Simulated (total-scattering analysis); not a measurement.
# Picking out the neighbours of Se in liquid ZnSe

The sample is liquid ZnSe at 1800 K, 800 atoms in a periodic box. The method: classical molecular dynamics, Stillinger-Weber II-VI potential (Zhou et al., Phys. Rev. B 88, 085309 (2013)). The density is 5.10 g/cm³, the mean pressure 3.2 GPa at fixed volume. All curves are averages over 8.4 ps. How it was made: 800 atoms placed at random at 5.1 g/cm³, melted at 2600 K for 8 ps, cooled at 50 K/ps. Whether it lies above its melting point isn't tested. F(Q) was worked out twice from the same atoms, with all Se as ⁷⁶Se and as ⁸²Se.

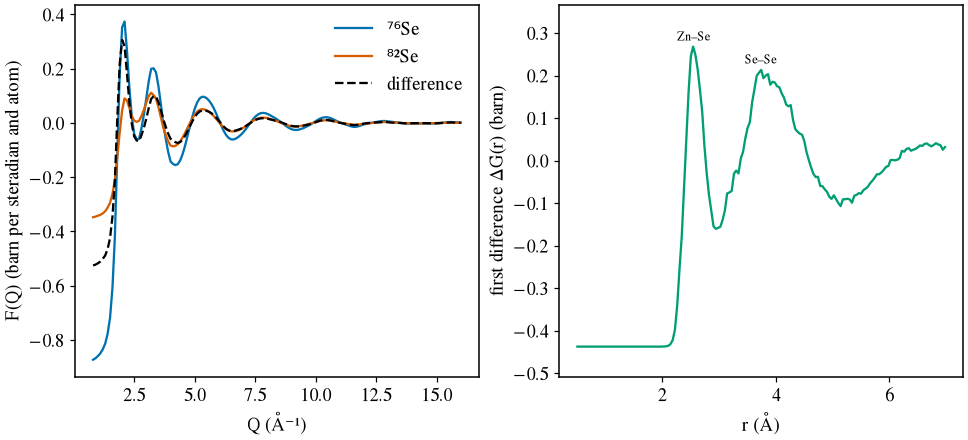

⁷⁶Se scatters neutrons with a length of 12.20 fm, ⁸²Se with 6.34 fm. All other atoms scatter as before, so in the difference of the two F(Q) every pair without Se cancels. What is left weighs Se–Se with 62 % and Zn–Se with 38 %. The right panel shows the same difference by distance, taken straight from the pair functions: a peak at 2.54 Å for Zn–Se and one at 3.73 Å for Se–Se.

Values given without a source come from calculations.

Run time: 1.7 min on 1 thread of Intel Xeon 6975P-C (Granite Rapids), shared host (LAMMPS, dynamics of 91773 steps in all, ZnSe, 800 atoms).
